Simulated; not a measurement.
## Single-point calculation of ReRhO

System: ReRhO (P-6m2, 3 atoms in the cell).
Method: DFT, PBE, plane waves, PAW, no spin polarisation.

The structure was made by a generator, so it may or may not be a known phase. Figures and captions count atoms from 1; the log counts them from 0 in places.

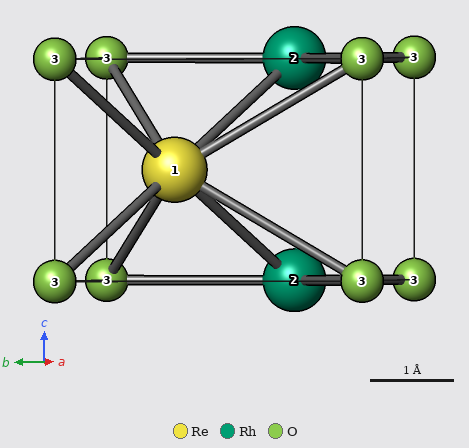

**Figure 1.** The structure (ball-and-stick view of the cell of the calculation, seen at an oblique angle; atoms are numbered from 1 in the order of the input).

Input file:
```yaml
crystal:
  lattice:
    - [3.9803197064, 0.0, 0.0]
    - [-1.9901598532, 3.447057981, 0.0]
    - [0.0, 0.0, 2.6886362257]
  atoms:
    - { symbol: Re, position: [0.3333333333, 0.6666666667, 0.5] }
    - { symbol: Rh, position: [0.6666666667, 0.3333333333, 0.0] }
    - { symbol: O, position: [0.0, 0.0, 0.0] }
basis:
  ecutwfc: 420
kpoints:
  mp_grid: { grid: [12, 12, 18] }
hamiltonian:
  xc: pbe
scf:
  occupations: { method: gaussian, width: 0.1 }
  mixing: { preconditioner: ldos, algorithm: anderson, beta: 0.7, ndim: 8 }
output:
  forces: true
  eigenvalues: true
  stress: true
```

Run as:
```bash
dft run input.yaml --threads 1 --pin off --max-ram 2560MiB --backend cpu --events-out ev --progress --plain --runs-dir out
```

The program's output:
```
Engine: dft, aarch64-unknown-linux-gnu
Pseudopotentials: kind: paw
Pseudopotential: Re, paw, valence charge 15, recommended cutoff 420 eV (normal), Re.paw
Pseudopotential: Rh, paw, valence charge 17, recommended cutoff 420 eV (normal), Rh.paw
Pseudopotential: O, paw, valence charge 6, recommended cutoff 420 eV (normal), O.paw
Functional definition: PBE
  parameter kappa = 0.804
  parameter beta = 0.06672455060314922
  exchange = pbe_x(kappa = kappa, mu = beta*pi^2/3)
  correlation = pbe_c(beta = beta)
Crystal: 3 atoms, lattice volume = 36.889 Å³
Basis set: ecut = 420 eV, 705 PW (Γ), exchange–correlation on 54×54×36 points (8 copies of the dense FFT grid, shifted against one another)
Bands: 23, of which v1, the nominal top of the filled ones, is band 19 counted from 1 (18 counted from 0)
Symmetry: 12 space group operations
Space group: P-6m2 (ITA 187), of the structure as read, at distance tolerance 3.3e-5 Å
k-points: 190 of 2592 (time reversal used)
Non-local potential: Re, projectors of the file, l = 0: 3, l = 1: 2, l = 2: 2, l = 3: 1
Non-local potential: Rh, projectors of the file, l = 0: 3, l = 1: 2, l = 2: 2, l = 3: 1
Non-local potential: O, projectors of the file, l = 0: 2, l = 1: 2, l = 2: 1
PAW form: soft (Blöchl's): semilocal exchange-correlation on the pseudo side does not see the compensation charge
PAW one-centre angular grid: Re, 590 points (default); XC on 64 Gauss nodes
PAW one-centre angular grid: Rh, 590 points (default); XC on 64 Gauss nodes
PAW one-centre angular grid: O, 110 points (default); XC on 64 Gauss nodes
Initial density: superposition of atomic densities (neutral atoms: chi_scale 0, normalization atom), corrected by the library's trained network
Initial wavefunctions: pseudopotential atomic-orbital guess
Functional: x = pbe(κ = 0.804, μ = 0.2195149727645171), c = pbe(β = 0.06672455060314922)
SCF iter   1: F=—  HF=-17834.583945 eV  |F-HF|=—  |Δ(HF+E_count)|=         —  Δρ=1.84e-2  dr2=1.10e-1  ethr=1.77e-3  ⟨swp⟩=5.3  Hψ=17593  notcnv=0
SCF iter   2: F=—  HF=-17834.565316 eV  |F-HF|=—  |Δ(HF+E_count)|=   1.86e-2  Δρ=4.08e-3  dr2=5.57e-3  ethr=2.89e-4  ⟨swp⟩=2.4  Hψ=7552  notcnv=0  defer=19  κ⁻¹=1.0e0(r=1)
SCF iter   3: F=—  HF=-17834.565337 eV  |F-HF|=—  |Δ(HF+E_count)|=   2.06e-5  Δρ=1.34e-3  dr2=4.55e-4  ethr=1.47e-5  ⟨swp⟩=2.4  Hψ=7378  notcnv=0  defer=19  κ⁻¹=5.1e-2(r=2)
SCF iter   4: F=—  HF=-17834.565358 eV  |F-HF|=—  |Δ(HF+E_count)|=   2.17e-5  Δρ=3.56e-4  dr2=2.87e-5  ethr=1.20e-6  ⟨swp⟩=2.3  Hψ=6615  notcnv=0  defer=19  κ⁻¹=1.3e-3(r=3)
SCF iter   5: F=—  HF=-17834.565336 eV  |F-HF|=—  |Δ(HF+E_count)|=   2.23e-5  Δρ=8.30e-5  dr2=1.50e-6  ethr=7.54e-8  ⟨swp⟩=2.5  Hψ=6968  notcnv=0  defer=19  κ⁻¹=4.0e-5(r=4)
SCF iter   6: F=-17834.565337 eV  HF=-17834.565337 eV  |F-HF|=1.95e-8  |Δ(HF+E_count)|=   1.36e-6  Δρ=1.72e-5  dr2=5.25e-8  ethr=2.63e-10  ⟨swp⟩=6.4  Hψ=19996  notcnv=0
SCF 1 converged in 6 iterations: F = -17834.565337 eV  dr2 = 5.25e-8
  greatest PAW one-centre occupation: 1.000 electrons in one spin orbital (limit 2), on the Rh atom at site 1 (counted from 0), in its partial waves of l = 0
```

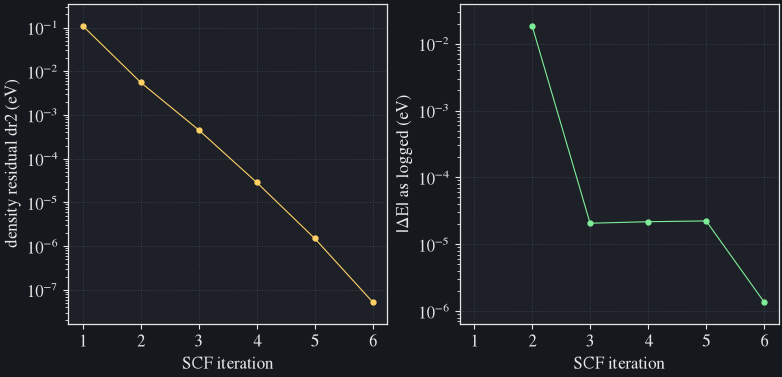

**Figure 2.** Convergence of the self-consistent field: density residual dr2 and size of the energy change against the SCF iteration. The residual falls at every step.

```
SCF converged after 6 iterations
Stability not checked: this state was not tested for a lower state beside it, because the mixer in use, unlike msr1, does not test its closes by its own steps (another_mixer; see scf.mixing.algorithm and scf.lower_state_search)
Free energy (F): -17834.565337 eV
Harris-Foulkes:  -17834.565337 eV  (|F-HF|=1.95e-8)
Internal energy: -17834.552980 eV  (E = F + TS)
E sigma→0 (E₀):  -17834.559159 eV
Entropy (-TS):   -0.012357 eV (-4.119 meV/atom)
Fermi energy:    19.970578 eV
--- Per-component energies (eV) ---
  E_band       = -217.256731
  E_kinetic    = 1282.516631
  E_local      = -2827.590770  (includes V_loc(G=0)·N_el)
  E_nonlocal   = 453.328757
  E_hartree    = 998.168860
  E_xc         = -696.963292
  E_vxc        = -673.427545  (∫ρ·V_xc dr)
  E_paw        = -12402.671694  (= ΣΔE_a)
  E_vpaw       = -448.420059  (= ΣTr[D̂ρ^β])
  E_aug_tail   = 0.003102  (compensation charges beyond the density's cutoff)
  E_ewald      = -4641.344573
  E_smearing   = -0.012357  (= −TS)
  E_closure    = 0.000000  (closes the sum)
  Σ components = -17834.565337   (vs F -17834.565337, Δ=0.00e0)
--- Forces (eV/Å), atoms counted from 1 ---
  atom   1  Re    -0.00000000    -0.00000000     0.00000000
  atom   2  Rh     0.00000000     0.00000000     0.00000000
  atom   3  O     -0.00000000    -0.00000000     0.00000000
  max |Σ_I F_I| component: 1.85e-16 eV/Å
--- Stress (GPa, compression-positive) ---
       -0.000037      -0.000000       0.000000
        0.000000      -0.000037       0.000000
        0.000000       0.000000       0.000716
  P = ⅓ Tr σ = 0.0002 GPa (0.002 kbar)
--- Band table (eV; the first three rows and the last of 190) ---
  k-point 0: bands = ["-60.8737", "-59.4952", "-27.4638", "-27.4638", "-27.0842", "-22.7726", "-22.7726", "-22.2234", "0.6863", "13.0635", "13.0635", "13.6830", "13.9132", "17.2021", "17.2021", "17.5920", "17.5920", "17.9182", "18.3785", "20.8920", "20.8920", "21.3935", "21.3935"]
  k-point 1: bands = ["-60.8721", "-59.4942", "-27.4622", "-27.4622", "-27.0961", "-22.7706", "-22.7706", "-22.2485", "0.7098", "13.0602", "13.0602", "13.7519", "14.0396", "17.0318", "17.0318", "17.6611", "17.6611", "17.7376", "18.5579", "20.8806", "20.8806", "21.3851", "21.3851"]
  k-point 2: bands = ["-60.8673", "-59.4914", "-27.4575", "-27.4575", "-27.1302", "-22.7650", "-22.7650", "-22.3203", "0.7779", "13.0491", "13.0491", "13.9203", "14.4170", "16.6765", "16.6765", "17.4710", "17.7358", "17.7358", "18.8650", "20.8396", "20.8396", "21.3791", "21.3791"]
  k-point 189: bands = ["-60.8182", "-59.4616", "-27.4851", "-27.4311", "-27.4165", "-22.9889", "-22.7172", "-22.6901", "1.5855", "12.7320", "13.5614", "14.4426", "15.2672", "15.8868", "16.2285", "16.7794", "18.2406", "18.7975", "19.4370", "20.1998", "20.8735", "22.2426", "23.6026"]
```

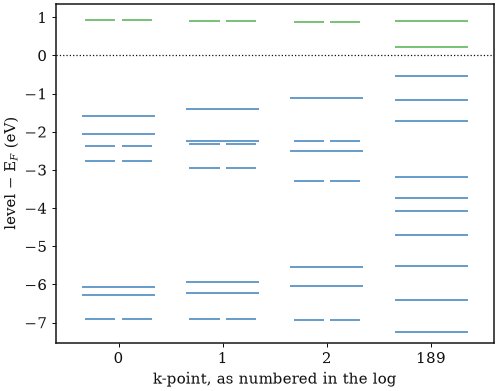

**Figure 3.** Kohn–Sham levels near the Fermi level (dotted) at the few k-points that the log prints; levels within 0.02 eV of each other stand side by side. The system is metallic on the full mesh.

Results in brief:

| quantity | value |
| --- | --- |
| outcome | converged |
| space group (tolerance 0.01 Å) | P-6m2 (187) |
| electrons treated | 38 |
| free energy | −17834.5653 eV |
| Fermi energy | 19.971 eV |
| gap on the k-point mesh | none (metallic) |
| pressure | 0.00 GPa |
| largest force (length of the vector) | under 0.001 eV/Å |
| hardware | 1 thread of Arm Neoverse N1, 16 GiB of memory available, shared host |
| wall time | 23 s |
| peak memory | 0.48 GiB |

Remarks:

Settings chosen away from the usual ones: scf.mixing.preconditioner set to ldos; scf.mixing.algorithm set to anderson; scf.mixing.beta set to 0.7; scf.mixing.ndim set to 8. Spin–orbit coupling is left out, which matters for Re.
